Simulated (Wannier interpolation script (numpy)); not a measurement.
# Spin Hall conductivity of MoGe₂

MoGe₂ in the tetragonal space group I4/mmm, a = 3.320 Å and c = 8.186 Å. The run is a PBEsol calculation with spin–orbit coupling in the unnamed code; Wannier functions (6 × 6 × 6 k-points) carry it to the 72 × 72 × 72 points of the sum, with Fermi occupations at 100 K. In σ^z_xy the upper letter is the direction of the spin, the lower ones those of current and field. The unit, (ħ/e) S/cm, gives half the numbers of ħ/2e. Here x lies along a and z along c.

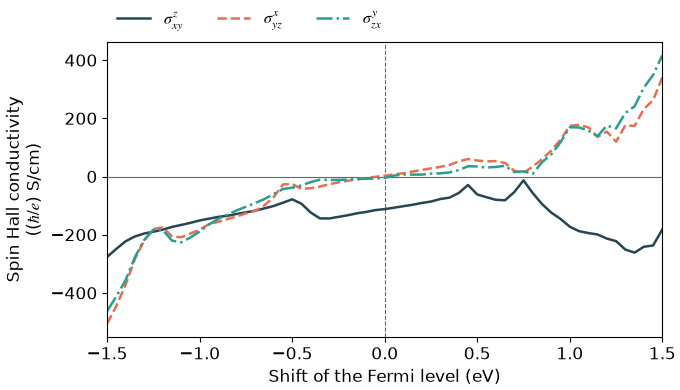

The component σ^z_xy of the neutral crystal, at zero shift, is −112 (ħ/e) S/cm. Within 0.1 eV to either side it lies between −122 and −102 (ħ/e) S/cm. σ^z_xy keeps its sign over the range shown. σ^z_xy lies farthest from zero at −1.50 eV, the edge of the range, with −276 (ħ/e) S/cm. Quantum ESPRESSO, with its own potentials, gives −112 (ħ/e) S/cm for the same cell (σ^z_xy). Small kinks in the curve can come from the finite mesh. The other components shown are σ^x_yz = 2 and σ^y_zx = −5 (ħ/e) S/cm at the Fermi level, so the response depends on how spin and current lie to the crystal axes. Shifting the Fermi level leaves the bands as they are, which real doping does only roughly. Impurity scattering (skew scattering, side jump) isn't included. The run says nothing on whether this crystal structure is the stable one.

Cost of the run (Wannier interpolation script, sums over meshes up to 72×72×72, PBEsol, spin-orbit, Ge2Mo, 3 atoms, k-mesh 6×6×6, cutoff 420 eV): 2 min of wall time on 4 threads of Arm Neoverse V2, shared host. The earlier runs whose files it reads are not counted.
